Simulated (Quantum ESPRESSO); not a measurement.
# Bands by layer and vacuum level of monolayer T-NbTe2, part 3 of 7

Aim: the bands that angle-resolved photoemission would see on monolayer T-NbTe2, and the vacuum level. The plain 1×1 cell leaves out the charge-density wave that the real sheet forms. Spin–orbit coupling is left out of the bands unless a step names it.

Quantum ESPRESSO 7.5; DFT, PBEsol, plane waves, ultrasoft GBRV pseudopotentials, scalar-relativistic (the session's first sound run).

So far. Step 2 (The crystal that the slab is cut from): The run ends at a pressure of -3.20 GPa, with forces up to 0.11 eV/Å.

### Step 4. Self-consistent run

The self-consistent run comes first.

Input file scf.in:

```
&control
  calculation = 'scf'
  prefix = 'pes'
  outdir = './tmp'
  pseudo_dir = './pp'
  tprnfor = .true.
/
&system
  ibrav = 0
  nat = 3
  ntyp = 2
  ecutwfc = 40.0
  ecutrho = 200.0
  occupations = 'smearing'
  nbnd = 21
  smearing = 'fd'
  degauss = 0.00367
/
&electrons
  conv_thr = 1.8e-08
  mixing_beta = 0.3
  electron_maxstep = 120
  mixing_mode = 'local-TF'
/
ATOMIC_SPECIES
Te 127.6000 te_pbesol_v1.uspp.F.UPF
Nb 92.9064 nb_pbesol_v1.uspp.F.UPF
CELL_PARAMETERS angstrom
 3.720463970 0.000000000 0.000000000
 -1.860231990 3.222014810 0.000000000
 0.000000000 0.000000000 18.636577900
ATOMIC_POSITIONS crystal
Te 0.333333330 0.666666670 0.596074020
Nb 0.000000000 0.000000000 0.500000000
Te 0.666666670 0.333333330 0.403925980
K_POINTS automatic
12 12 1 0 0 0
```

The run is started by

```console
OMP_NUM_THREADS=1 mpirun -n 4 pw.x -nk 4 -in scf.in > scf.out
```

The program printed:

```text
[banner, memory and clock lines left out]
Program PWSCF v.7.5 starts

          URL

     Message from routine setup:
     using ibrav=0 with symmetry is DISCOURAGED, use correct ibrav instead

     G-vector sticks info

     bravais-lattice index     =            0
     lattice parameter (alat)  =       7.0307  a.u.
     unit-cell volume          =    1507.6044 (a.u.)^3
     number of atoms/cell      =            3
     number of atomic types    =            2
     number of electrons       =        25.00
     number of Kohn-Sham states=           21
     kinetic-energy cutoff     =      40.0000  Ry
     charge density cutoff     =     200.0000  Ry
     scf convergence threshold =      1.8E-08
     mixing beta               =       0.3000
     number of iterations used =            8  local-TF  mixing
     Exchange-correlation= SLA  PW   PSX  PSC
                           (   1   4  10   8   0   0   0)

     celldm(1)=   7.030658  celldm(2)=   0.000000  celldm(3)=   0.000000
     celldm(4)=   0.000000  celldm(5)=   0.000000  celldm(6)=   0.000000

     crystal axes: (cart. coord. in units of alat)
               a(1) = (   1.000000   0.000000   0.000000 )
               a(2) = (  -0.500000   0.866025   0.000000 )
               a(3) = (   0.000000   0.000000   5.009208 )

     reciprocal axes: (cart. coord. in units 2 pi/alat)
               b(1) = (  1.000000  0.577351 -0.000000 )
               b(2) = (  0.000000  1.154701  0.000000 )
               b(3) = (  0.000000 -0.000000  0.199632 )

     PseudoPot. # 1 for Te read from file:
     ./pp/te_pbesol_v1.uspp.F.UPF
     Pseudo is Ultrasoft + core correction, Zval =  6.0
     Generated by new atomic code, or converted to UPF format
     Using radial grid of  891 points,  5 beta functions with:
                l(1) =   0
                l(2) =   0
                l(3) =   1
                l(4) =   1
                l(5) =   2
     Q(r) pseudized with  6 coefficients,  rinner =    1.800   1.800   1.800
                                                       1.800   1.800

     PseudoPot. # 2 for Nb read from file:
     ./pp/nb_pbesol_v1.uspp.F.UPF
     Pseudo is Ultrasoft + core correction, Zval = 13.0
     Generated by new atomic code, or converted to UPF format
     Using radial grid of  887 points,  6 beta functions with:
                l(1) =   0
                l(2) =   0
                l(3) =   1
                l(4) =   1
                l(5) =   2
                l(6) =   2
     Q(r) pseudized with  6 coefficients,  rinner =    1.000   1.000   1.000
                                                       1.000   1.000

     atomic species   valence    mass     pseudopotential
     Te                6.00   127.60000     Te( 1.00)
     Nb               13.00    92.90640     Nb( 1.00)

     12 Sym. Ops., with inversion, found

   Cartesian axes

     site n.     atom                  positions (alat units)
         1        Te     tau(   1) = (  -0.0000000   0.5773500   2.9858588  )
         2        Nb     tau(   2) = (   0.0000000   0.0000000   2.5046040  )
         3        Te     tau(   3) = (   0.5000000   0.2886750   2.0233493  )

     number of k points=    19  Fermi-Dirac smearing, width (Ry)=  0.0037
                       cart. coord. in units 2pi/alat
        k(    1) = (   0.0000000   0.0000000   0.0000000), wk =   0.0138889
        k(    2) = (   0.0000000   0.0962251   0.0000000), wk =   0.0833333
        k(    3) = (   0.0000000   0.1924502   0.0000000), wk =   0.0833333
        k(    4) = (   0.0000000   0.2886753   0.0000000), wk =   0.0833333
        k(    5) = (   0.0000000   0.3849004   0.0000000), wk =   0.0833333
        k(    6) = (   0.0000000   0.4811254   0.0000000), wk =   0.0833333
        k(    7) = (   0.0000000  -0.5773505   0.0000000), wk =   0.0416667
        k(    8) = (   0.0833333   0.1443376   0.0000000), wk =   0.0833333
        k(    9) = (   0.0833333   0.2405627   0.0000000), wk =   0.1666667
        k(   10) = (   0.0833333   0.3367878   0.0000000), wk =   0.1666667
        k(   11) = (   0.0833333   0.4330129   0.0000000), wk =   0.1666667
        k(   12) = (   0.0833333   0.5292380   0.0000000), wk =   0.1666667
        k(   13) = (   0.1666667   0.2886753   0.0000000), wk =   0.0833333
        k(   14) = (   0.1666667   0.3849004   0.0000000), wk =   0.1666667
        k(   15) = (   0.1666667   0.4811254   0.0000000), wk =   0.1666667
        k(   16) = (   0.1666667   0.5773505   0.0000000), wk =   0.0833333
        k(   17) = (   0.2500000   0.4330129   0.0000000), wk =   0.0833333
        k(   18) = (   0.2500000   0.5292380   0.0000000), wk =   0.1666667
        k(   19) = (   0.3333333   0.5773505   0.0000000), wk =   0.0277778

     Dense  grid:    72027 G-vectors     FFT dimensions: (  32,  32, 160)

     Smooth grid:    51531 G-vectors     FFT dimensions: (  30,  30, 144)

     Initial potential from superposition of free atoms

     starting charge      24.9971, renormalised to      25.0000

     negative rho (up, down):  2.112E-03 0.000E+00
     Starting wfcs are   21 randomized atomic wfcs

     per-process dynamical memory:    59.5 Mb

     Self-consistent Calculation

     iteration #  1     ecut=    40.00 Ry     beta= 0.30
     Davidson diagonalization with overlap
     ethr =  1.00E-02,  avg # of iterations =  7.8

     Threshold (ethr) on eigenvalues was too large:
     Diagonalizing with lowered threshold

     Davidson diagonalization with overlap
     ethr =  9.33E-04,  avg # of iterations =  1.1

     negative rho (up, down):  1.519E-03 0.000E+00

     total energy              =    -170.90384221 Ry
     estimated scf accuracy    <       0.24310534 Ry

     iteration #  2     ecut=    40.00 Ry     beta= 0.30
     Davidson diagonalization with overlap
     ethr =  9.72E-04,  avg # of iterations =  1.1

     negative rho (up, down):  6.362E-04 0.000E+00

     total energy              =    -170.86661979 Ry
     estimated scf accuracy    <       0.11283268 Ry

     iteration #  3     ecut=    40.00 Ry     beta= 0.30
     Davidson diagonalization with overlap
     ethr =  4.51E-04,  avg # of iterations =  2.2

     negative rho (up, down):  2.617E-04 0.000E+00

     total energy              =    -170.87782446 Ry
     estimated scf accuracy    <       0.02459011 Ry

     iteration #  4     ecut=    40.00 Ry     beta= 0.30
     Davidson diagonalization with overlap
     ethr =  9.84E-05,  avg # of iterations =  6.6

     negative rho (up, down):  1.059E-04 0.000E+00

     total energy              =    -170.87079633 Ry
     estimated scf accuracy    <       0.04460733 Ry

     iteration #  5     ecut=    40.00 Ry     beta= 0.30
     Davidson diagonalization with overlap
     ethr =  9.84E-05,  avg # of iterations =  2.2

     negative rho (up, down):  7.820E-05 0.000E+00

     total energy              =    -170.87757535 Ry
     estimated scf accuracy    <       0.00169967 Ry

     iteration #  6     ecut=    40.00 Ry     beta= 0.30
     Davidson diagonalization with overlap
     ethr =  6.80E-06,  avg # of iterations =  9.3

     negative rho (up, down):  9.167E-05 0.000E+00

     total energy              =    -170.87747019 Ry
     estimated scf accuracy    <       0.00164948 Ry

     iteration #  7     ecut=    40.00 Ry     beta= 0.30
     Davidson diagonalization with overlap
     ethr =  6.60E-06,  avg # of iterations =  2.2

     negative rho (up, down):  1.141E-03 0.000E+00

     total energy              =    -170.87761335 Ry
     estimated scf accuracy    <       0.00031527 Ry

     iteration #  8     ecut=    40.00 Ry     beta= 0.30
     Davidson diagonalization with overlap
     ethr =  1.26E-06,  avg # of iterations =  5.4

     negative rho (up, down):  1.300E-03 0.000E+00

     total energy              =    -170.87770742 Ry
     estimated scf accuracy    <       0.00024929 Ry

     iteration #  9     ecut=    40.00 Ry     beta= 0.30
     Davidson diagonalization with overlap
     ethr =  9.97E-07,  avg # of iterations =  1.7

     negative rho (up, down):  2.201E-03 0.000E+00

     total energy              =    -170.87761581 Ry
     estimated scf accuracy    <       0.00058924 Ry

     iteration # 10     ecut=    40.00 Ry     beta= 0.30
     Davidson diagonalization with overlap
     ethr =  9.97E-07,  avg # of iterations =  3.6

     negative rho (up, down):  2.196E-03 0.000E+00

     total energy              =    -170.87767931 Ry
     estimated scf accuracy    <       0.00001651 Ry

     iteration # 11     ecut=    40.00 Ry     beta= 0.30
     Davidson diagonalization with overlap
     ethr =  6.60E-08,  avg # of iterations =  3.2

     negative rho (up, down):  2.176E-03 0.000E+00

     total energy              =    -170.87768482 Ry
     estimated scf accuracy    <       0.00001347 Ry

     iteration # 12     ecut=    40.00 Ry     beta= 0.30
     Davidson diagonalization with overlap
     ethr =  5.39E-08,  avg # of iterations =  1.7

     negative rho (up, down):  2.204E-03 0.000E+00

     total energy              =    -170.87768585 Ry
     estimated scf accuracy    <       0.00000128 Ry

     iteration # 13     ecut=    40.00 Ry     beta= 0.30
     Davidson diagonalization with overlap
     ethr =  5.13E-09,  avg # of iterations =  1.8

     negative rho (up, down):  2.213E-03 0.000E+00

     total energy              =    -170.87768616 Ry
     estimated scf accuracy    <       0.00000028 Ry

     iteration # 14     ecut=    40.00 Ry     beta= 0.30
     Davidson diagonalization with overlap
     ethr =  1.13E-09,  avg # of iterations =  1.2

     negative rho (up, down):  2.218E-03 0.000E+00

     End of self-consistent calculation

          k = 0.0000 0.0000 0.0000 (  6365 PWs)   bands (ev):

   -54.9845 -31.0667 -31.0666 -31.0307 -12.0378 -11.1601  -4.4681  -1.8903
    -1.8903  -1.5039   0.3374   0.3610   0.3610   1.2710   1.2710   4.0840
     4.1272   4.1272   4.5254   5.0453   5.6348

          k = 0.0000 0.0962 0.0000 (  6397 PWs)   bands (ev):

   -54.9840 -31.0748 -31.0685 -31.0289 -11.9540 -11.1184  -4.3644  -2.3157
    -1.8572  -1.1750  -0.1600   0.0931   0.3187   1.3080   1.5002   3.5858
     4.0126   4.2141   4.6467   5.2145   6.1264

          k = 0.0000 0.1925 0.0000 (  6420 PWs)   bands (ev):

   -54.9825 -31.0972 -31.0737 -31.0239 -11.7126 -10.9994  -4.0685  -2.8653
    -1.7963  -1.3766  -0.8560  -0.2987   0.2009   1.4150   1.7650   2.9328
     3.8408   4.5343   4.9817   5.5698   6.7122

          k = 0.0000 0.2887 0.0000 (  6442 PWs)   bands (ev):

   -54.9804 -31.1275 -31.0807 -31.0170 -11.3473 -10.8210  -3.6753  -3.2984
    -2.5833  -1.8129  -0.9917  -0.5047  -0.0866   1.5598   1.8185   2.9268
     3.8111   5.0144   5.4577   5.9927   6.3831

          k = 0.0000 0.3849 0.0000 (  6442 PWs)   bands (ev):

   -54.9783 -31.1576 -31.0877 -31.0101 -10.9377 -10.6043  -3.9665  -3.5293
    -3.0207  -1.9441  -1.4062  -0.4892  -0.3365   1.7621   1.8066   3.4255
     3.8768   5.3168   5.6203   5.8176   6.3446

          k = 0.0000 0.4811 0.0000 (  6430 PWs)   bands (ev):

   -54.9768 -31.1795 -31.0928 -31.0051 -10.6464 -10.3570  -4.6888  -3.7676
    -2.7817  -2.0800  -1.6494  -0.4677  -0.4076   1.7291   2.0923   3.8542
     3.9366   4.8017   5.1728   6.3081   6.6076

          k = 0.0000-0.5774 0.0000 (  6464 PWs)   bands (ev):

   -54.9763 -31.1875 -31.0947 -31.0033 -10.5584 -10.2225  -4.9907  -3.8135
    -2.7994  -2.1334  -1.6069  -0.5203  -0.3720   1.7270   2.2301   3.8086
     3.9576   4.6832   5.3065   5.9240   7.2474

          k = 0.0833 0.1443 0.0000 (  6403 PWs)   bands (ev):

   -54.9829 -31.0897 -31.0725 -31.0255 -11.7912 -11.0381  -4.1634  -2.7166
    -1.8388  -1.0220  -0.8387  -0.3404   0.3396   1.4447   1.5991   3.2268
     3.6789   4.4332   4.8773   5.4668   6.6727

          k = 0.0833 0.2406 0.0000 (  6419 PWs)   bands (ev):

[...]
3.4935   4.8274   5.3057   5.8562   7.2092

          k = 0.0833 0.3368 0.0000 (  6444 PWs)   bands (ev):

[...]
3.7195   5.3783   5.7713   6.2918   6.5073

          k = 0.0833 0.4330 0.0000 (  6435 PWs)   bands (ev):

[...]
4.0073   5.2437   5.7901   6.1870   6.8008

          k = 0.0833 0.5292 0.0000 (  6449 PWs)   bands (ev):

[...]
3.9386   4.9971   5.4887   6.6283   6.9545

          k = 0.1667 0.2887 0.0000 (  6443 PWs)   bands (ev):

[...]
3.6341   5.2949   5.7887   6.2877   7.1178

          k = 0.1667 0.3849 0.0000 (  6442 PWs)   bands (ev):

[...]
4.0060   5.8122   6.0625   6.5162   6.7438

          k = 0.1667 0.4811 0.0000 (  6459 PWs)   bands (ev):

[...]
4.1085   5.4543   6.0772   6.6202   7.1492

          k = 0.1667 0.5774 0.0000 (  6473 PWs)   bands (ev):

   -54.9758 -31.1771 -31.1138 -31.0017 -10.4222 -10.2005  -4.6823  -3.7689
    -2.7012  -2.4574  -2.0906  -1.6999   0.5777   1.7676   1.9910   2.9804
     3.9137   5.5488   5.6921   7.0621   7.4938

          k = 0.2500 0.4330 0.0000 (  6457 PWs)   bands (ev):

   -54.9763 -31.1644 -31.1181 -31.0033 -10.4377 -10.3922  -4.1095  -3.7426
    -2.6900  -2.5155  -2.4596  -1.6796   1.0438   1.2313   2.0594   2.5691
     4.1761   5.7886   6.1256   6.6094   7.0667

          k = 0.2500 0.5292 0.0000 (  6470 PWs)   bands (ev):

   -54.9755 -31.1654 -31.1306 -31.0008 -10.3097 -10.2210  -4.2923  -3.7608
    -3.1284  -2.5560  -2.2761  -1.9544   1.0268   1.5180   1.8687   2.8596
     3.9007   5.5069   6.2450   6.8459   7.7453

          k = 0.3333 0.5774 0.0000 (  6501 PWs)   bands (ev):

   -54.9753 -31.1505 -31.1505 -30.9999 -10.2113 -10.2113  -3.8977  -3.7709
    -3.7709  -2.5115  -2.1870  -2.1870   1.4331   1.4728   1.4728   3.3796
     3.3796   5.3335   6.8982   6.8982   7.3604

     the Fermi energy is     0.3160 ev

!    total energy              =    -170.87768617 Ry
     estimated scf accuracy    <       0.00000002 Ry
     smearing contrib. (-TS)   =      -0.00153458 Ry
     internal energy E=F+TS    =    -170.87615159 Ry

     The total energy is F=E-TS. E is the sum of the following terms:
     one-electron contribution =    -634.92448545 Ry
     hartree contribution      =     318.63122862 Ry
     xc contribution           =     -46.98935673 Ry
     ewald contribution        =     192.40646197 Ry

     convergence has been achieved in  14 iterations

     negative rho (up, down):  2.218E-03 0.000E+00

     Forces acting on atoms (cartesian axes, Ry/au):

     atom    1 type  1   force =     0.00000000    0.00000000    0.00320776
     atom    2 type  2   force =     0.00000000    0.00000000    0.00000000
     atom    3 type  1   force =     0.00000000   -0.00000000   -0.00320776

     Total force =     0.004536     Total SCF correction =     0.000240

     XML data file, charge density, pseudopotentials, collected wavefunctions

                                        0.00s GPU  (     343 calls)
```

Wall time 16 s (4 MPI ranks of Intel Xeon 6975P-C (Granite Rapids), shared host); 61 s of CPU time.

This step gave:

```
free energy  : -2324.9094 eV
Fermi energy : 0.3160 eV
```

### Step 5. Planar potential and vacuum level

pp.x writes the bare plus Hartree potential and average.x takes its planar mean, whose flat part in the vacuum is the vacuum level.

Input file pp.in:

```
&inputpp
  prefix = 'pes'
  outdir = './tmp'
  filplot = 'v.dat'
  plot_num = 11
/
```

Input file average.in:

```
1
v.dat
1.0
400
3
3.779
```

The run is started by

```console
OMP_NUM_THREADS=1 pp.x -in pp.in > pp.out
OMP_NUM_THREADS=1 average.x < average.in > average.out
```

The program printed:

```text
[banner, memory and clock lines left out]
Program POST-PROC v.7.5 starts

          URL

     ./tmp/pes.save/

     IMPORTANT: XC functional enforced from input :
     Exchange-correlation= PBESOL
                           (   1   4  10   8   0   0   0)
     Any further DFT definition will be discarded
     Please, verify this is what you really want

     G-vector sticks info

     negative rho (up, down):  2.218E-03 0.000E+00

     Calling punch_plot, plot_num =  11
     Writing data to file  v.dat
     Message from routine chdens:
     namelist plot not found or invalid, exiting
```

Run time: 3 s. Hardware: 1 MPI rank.

This step gave:

```yaml
work_function_upper_face: 4.696 eV
work_function_lower_face: 4.696 eV
```

From the Fermi level. The planar mean, electrostatic potential by z:

```csv
z (Å),"planar mean, electrostatic potential (eV)"
0,4.70
1,4.70
2,4.70
3,4.70
4,4.69
5,4.65
6,3.88
7,8.97
8,9.68
9,-15.0
10,-6.01
11,19.4
12,1.28
13,4.41
14,4.68
15,4.69
16,4.70
17,4.70
18,4.70
```

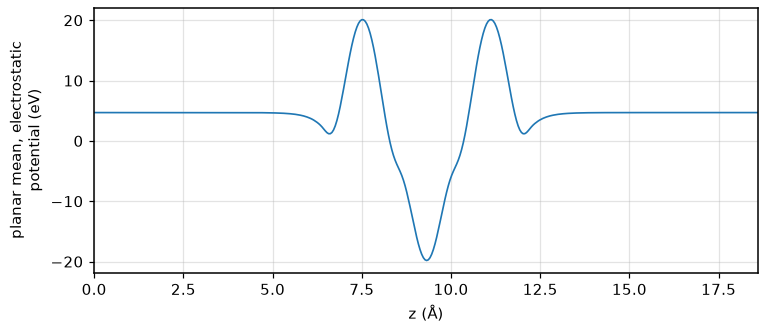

Planar mean, electrostatic potential against z.

(Continued in part 4 of 7.)

[Logs are printed without paths, hosts, clocks, repeated set-up lines and the standing remarks that a program may print on its own settings, such as how far it seeks lower states.]

[Hosts, paths, dates, database ids (printed as entryN), source tags and the programs' standing remarks are cut or masked in the printed files.]

[Maps of the electrostatic potential energy from the unnamed code leave out the sawtooth potential of an applied field or a dipole correction, so their vacuum need not be flat; work functions include it.]
